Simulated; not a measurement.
# BeBH (singlet): one geometry, many settings at distance B1–H3 = 1.644 Å

What do other methods and options give for BeBH (singlet) at this geometry, and how long do they take?

Program: an electronic-structure code, Gaussian basis. Level of theory: the settings change from run to run. These are calculated values, not measurements.

19 further runs of the same task are left out: 14 that didn't finish, 5 set aside as unsound or not needed. Runs told in other sessions of the task aren't counted.

### Step 1. What is computed

The geometry derives from a PBE0/def2-TZVP stationary point (not a proven minimum). One bond is set to the value named and the two fragments are kept rigid.

3 atoms, charge 0, spin multiplicity 1.

Atoms are counted from 1 here; the program's logs count them from 0.

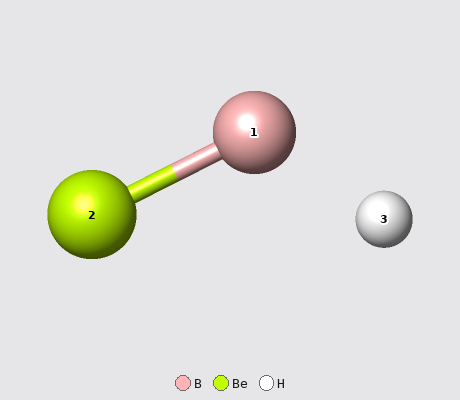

The structure; boron pink, beryllium green, hydrogen white; atoms are numbered from 1 in the order of the file.

### Step 2. CCSD on UHF/6-31G*

File in.yaml:

```yaml
crystal:
  periodic: [false, false, false]
  atoms:
    - {symbol: B, position_ang: [0.000000, -0.184657, 0.771318]}
    - {symbol: Be, position_ang: [0.000000, 0.096932, -1.124295]}
    - {symbol: H, position_ang: [0.000000, 1.113922, 1.779498]}
basis:
  gaussian: {orbitals: "6-31G*"}
magnetization: {spin_polarized: true, initial_magnetization: 0}
correlation: {method: ccsd, electrons: outside_noble_gas}
accuracy: high
scf: {omitted_lower_state_checks: [cluster_reference]}
```

On the command line:

```bash
dft run in.yaml --threads 1 --pin off --events-out ev --progress --plain --max-ram 2393MiB
```

The program printed (excerpt; [...] marks lines left out):

```text
Functional definition: HF
  name "HF"
  cite "Fock, Z. Phys. 61, 126 (1930) doi:10.1007/BF01340294"
  parent pbe
[...]
622 factors; integrals over basis functions are off by at most 3.1e-9 eV
[...]
mean field -1080.38133077 eV, -39.7032815969 hartree, gradient 2.5e-8 eV, S^2 0.964868; 10 other end points of the search recorded, 0 dependent functions left out
2 core orbitals not correlated: weight in the atoms' cores, before any rotation towards them, 1.000 or more for the frozen orbitals, at most 0.000 for the correlated occupied ones
reference -1080.38133077 eV, -39.7032815969 hartree; 3, 3 occupied and 27, 27 virtual orbitals, 622 factors
second order -1.89466727 eV of doubles, -0.00000000 eV of singles
cycle   1  -2.32459138 eV  change   -4.3e-1 eV  update   7.0e-2
[...]
cycle  40  -2.68688683 eV  change  -1.8e-10 eV  update  3.0e-10
WARN: the results are in doubt because among natural orbitals full CI differs from the method by -0.093 eV
Total energy: -1083.06821760 eV, -39.8020228668 hartree
In doubt: among natural orbitals full CI differs from the method by -0.093 eV
Checks for a lower state left out: cluster_reference
```

Run time: 1 s. Hardware: 1 thread of AMD EPYC 7B13, shared host.

From the report: ⟨S²⟩ of the determinant 0.965 (pure singlet: 0.00); correlation -2.6869 eV; T1 0.052; largest double amplitude 0.10. The determinant of CCSD (⟨S²⟩ 0.96) is far from a pure spin state, so its energy mixes those of several spin states; that is harmless only where they are near-degenerate. The program marks this result as in doubt; its last lines say why.

### Step 3. HF/def2-mTZVP

File in.yaml:

```yaml
crystal:
  periodic: [false, false, false]
  atoms:
    - {symbol: B, position_ang: [0.000000, -0.184657, 0.771318]}
    - {symbol: Be, position_ang: [0.000000, 0.096932, -1.124295]}
    - {symbol: H, position_ang: [0.000000, 1.113922, 1.779498]}
basis:
  gaussian: {orbitals: def2-mTZVP, fitting: {mean_field: def2-universal-jkfit}}
magnetization: {spin_polarized: false}
hamiltonian: {xc: hf}
accuracy: high
output: {orbitals: {seedname: orbitals}}
```

Launched as before.

The program printed:

```text
Functional definition: HF
  name "HF"
  cite "Fock, Z. Phys. 61, 126 (1930) doi:10.1007/BF01340294"
  parent pbe
  exchange = exact_x
  correlation = 0
144 factors; integrals over basis functions are off by at most 9.5e-1 eV
mean field evaluation 1: about -1078.2510 eV, gradient 8.9e0 eV
mean field evaluation 2: about -1078.9067 eV, gradient 3.5e0 eV
mean field evaluation 4: about -1079.0497 eV, gradient 5.1e-1 eV
mean field evaluation 8: about -1079.0552 eV, gradient 9.5e-9 eV
mean field -1079.05519520 eV, -39.6545470136 hartree, gradient 9.5e-9 eV, S^2 0.000000; 0 other end points of the search recorded, 0 dependent functions left out
reference -1079.05519520 eV, -39.6545470136 hartree; 5, 5 occupied and 28, 28 virtual orbitals, 144 factors
Total energy: -1079.05519520 eV, -39.6545470136 hartree
```

It took 0.09 s on 1 thread of AMD EPYC 7B13, shared host.

### Step 4. NEVPT4(SD)(4,4)/STO-3G

File in.yaml:

```yaml
crystal:
  periodic: [false, false, false]
  atoms:
    - {symbol: B, position_ang: [0.000000, -0.184657, 0.771318]}
    - {symbol: Be, position_ang: [0.000000, 0.096932, -1.124295]}
    - {symbol: H, position_ang: [0.000000, 1.113922, 1.779498]}
basis:
  gaussian: {orbitals: STO-3G}
correlation: {method: fic_nevpt4_sd, electrons: outside_noble_gas, active_space: {window: {electrons: 4, orbitals: 4}}}
accuracy: high
```

The command is unchanged.

The program printed (excerpt; [...] marks lines left out):

```text
Functional definition: HF
  name "HF"
  cite "Fock, Z. Phys. 61, 126 (1930) doi:10.1007/BF01340294"
  parent pbe
[...]
168 factors; integrals over basis functions are off by at most 2.2e-7 eV
[...]
mean field -1062.67445465 eV, -39.0525659019 hartree, gradient 3.3e-8 eV, S^2 0.000000; 0 other end points of the search recorded, 0 dependent functions left out; unrestricted orbitals would lower it
reference -1062.67445465 eV, -39.0525659019 hartree; 5, 5 occupied and 6, 6 virtual orbitals, 168 factors
state -1065.75418156 eV, -39.1657437782 hartree
state -1065.75418156 eV, -39.1657437782 hartree; corrected -1066.71208619 eV, -39.2009461239 hartree
state -1064.99411108 eV, -39.1378117033 hartree
state -1064.99411108 eV, -39.1378117033 hartree; corrected -1066.67009482 eV, -39.1994029697 hartree
state -1065.75418156 eV, -39.1657437782 hartree; corrected -1066.71208619 eV, -39.2009461239 hartree
[...]
Total energy: -1066.71208619 eV, -39.2009461239 hartree
```

It took 0.45 s on 1 thread of AMD EPYC 7B13, shared host.

From the report: 36 determinants; active occupations 1.92, 1.45, 0.55, 0.08.

### Step 5. CCSD(T) on UHF/6-31G

File in.yaml:

```yaml
crystal:
  periodic: [false, false, false]
  atoms:
    - {symbol: B, position_ang: [0.000000, -0.184657, 0.771318]}
    - {symbol: Be, position_ang: [0.000000, 0.096932, -1.124295]}
    - {symbol: H, position_ang: [0.000000, 1.113922, 1.779498]}
basis:
  gaussian: {orbitals: 6-31G}
magnetization: {spin_polarized: true, initial_magnetization: 0}
correlation: {method: ccsd_t, electrons: valence}
scf: {omitted_lower_state_checks: [cluster_reference]}
```

Same command.

The program printed (excerpt; [...] marks lines left out):

```text
Functional definition: HF
  name "HF"
  cite "Fock, Z. Phys. 61, 126 (1930) doi:10.1007/BF01340294"
  parent pbe
[...]
283 factors; integrals over basis functions are off by at most 2.7e-4 eV
[...]
mean field -1080.17330843 eV, -39.6956369169 hartree, gradient 5.4e-6 eV, S^2 0.968305; 9 other end points of the search recorded, 0 dependent functions left out
1 core orbitals not correlated: weight in the atoms' cores, before any rotation towards them, 1.000 or more for the frozen orbitals, at most 0.000 for the correlated occupied ones
reference -1080.17330843 eV, -39.6956369169 hartree; 4, 4 occupied and 15, 15 virtual orbitals, 283 factors
second order -1.34142641 eV of doubles, -0.00000000 eV of singles
cycle   1  -1.71637381 eV  change   -3.7e-1 eV  update   6.9e-2
[...]
cycle  19  -2.09337342 eV  change    9.9e-7 eV  update   7.9e-6
perturbative correction -0.07806613 eV, -0.0028688774 hartree
Total energy: -1082.34474798 eV, -39.7754358487 hartree
Checks for a lower state left out: cluster_reference
```

Wall time 0.48 s (1 thread of AMD EPYC 7B13, shared host).

From the report: ⟨S²⟩ of the determinant 0.968 (pure singlet: 0.00); correlation -2.1714 eV; T1 0.051; largest double amplitude 0.14. The determinant of CCSD(T) (⟨S²⟩ 0.97) is far from a pure spin state, so its energy mixes those of several spin states; high orders of coupled cluster remove much of that, low ones don't.

### Step 6. CCSDT(Q)/B/def2-SVP

File in.yaml:

```yaml
crystal:
  periodic: [false, false, false]
  atoms:
    - {symbol: B, position_ang: [0.000000, -0.184657, 0.771318]}
    - {symbol: Be, position_ang: [0.000000, 0.096932, -1.124295]}
    - {symbol: H, position_ang: [0.000000, 1.113922, 1.779498]}
basis:
  gaussian: {orbitals: def2-SVP}
magnetization: {spin_polarized: false}
hamiltonian: {xc: {name: r2SCAN}}
correlation: {method: ccsdt_q_b, electrons: outside_noble_gas, diis_vectors: 12}
output: {forces: true}
```

The command is unchanged.

The program printed (excerpt; [...] marks lines left out):

```text
Functional definition: r2SCAN
  name "r2SCAN"
  cite "Furness, Kaplan, Ning, Perdew & Sun, J. Phys. Chem. Lett. 11, 8208 (2020) doi:10.1021/acs.jpclett.0c02405"
  cite "Furness, Kaplan, Ning, Perdew & Sun, J. Phys. Chem. Lett. 11, 9248 (2020) doi:10.1021/acs.jpclett.0c03077"
  parent r2scan
[...]
546 factors; integrals over basis functions are off by at most 2.1e-7 eV
[...]
mean field -1085.15112511 eV, -39.8785683060 hartree, gradient 2.4e-6 eV, S^2 0.000000; 4 other end points of the search recorded, 0 dependent functions left out; unrestricted orbitals would lower it
unrestricted determinant -1079.51817030 eV, -39.6715610347 hartree, S^2 0.9712
2 core orbitals not correlated: weight in the atoms' cores, before any rotation towards them, 1.000 or more for the frozen orbitals, at most 0.000 for the correlated occupied ones
reference -1077.65514668 eV, -39.6030961796 hartree; 3, 3 occupied and 23, 23 virtual orbitals, 546 factors
second order -3.32318386 eV of doubles, -0.15878071 eV of singles
cycle   1  -3.90775037 eV  change   -4.3e-1 eV  update   1.3e-1
[...]
cycle  21  -4.73929702 eV  change   -6.0e-7 eV  update   4.4e-7
perturbative correction -0.02145859 eV, -0.0007885887 hartree
[...]
Total energy: -1082.41590229 eV, -39.7780507214 hartree
Atom 0 at     0.000000    -0.184657     0.771318 Å, force     0.000000     2.489157     2.483289 eV/Å
Atom 1 at     0.000000     0.096932    -1.124295 Å, force    -0.000000     0.133762    -0.321352 eV/Å
Atom 2 at     0.000000     1.113922     1.779498 Å, force    -0.000000    -2.622919    -2.161937 eV/Å
Dipole moment:    -0.000000    -0.121656    -0.203963 e Å
```

It took 6 s on 1 thread of AMD EPYC 7B13, shared host.

From the report: correlation -4.7608 eV; T1 0.040; largest double amplitude 0.42. The orbitals are Kohn-Sham ones, so correlation energy and T1 don't compare with those on Hartree-Fock orbitals.

### Step 7. The runs in one table

 † marks a result that the program doubts.

| level | correlated | functions | energy (eV) | time |
| --- | --- | --- | --- | --- |
| CCSD on UHF/6-31G* † | outside noble gas | 32 | -1083.0682 | 1 s |
| HF/def2-mTZVP |  | 33 | -1079.0552 | 0.09 s |
| NEVPT4(SD)(4,4)/STO-3G | outside noble gas | 11 | -1066.7121 | 0.45 s |
| CCSD(T) on UHF/6-31G | valence | 20 | -1082.3447 | 0.48 s |
| CCSDT(Q)/B/def2-SVP (on r2SCAN orbitals) | outside noble gas | 28 | -1082.4159 | 6 s |

### Step 8. What came out

| quantity | value |
| --- | --- |
| runs | 5 |
| quickest | HF/def2-mTZVP, 0.09 s |
| slowest | CCSDT(Q)/B/def2-SVP (on r2SCAN orbitals), 6 s |

What this shows: Total energies in different bases, with other cores or another treatment of relativity can't be set against each other. CCSDT(Q)/B/def2-SVP (on r2SCAN orbitals) took 67 times as long as HF/def2-mTZVP; the jobs differ in more than the method.
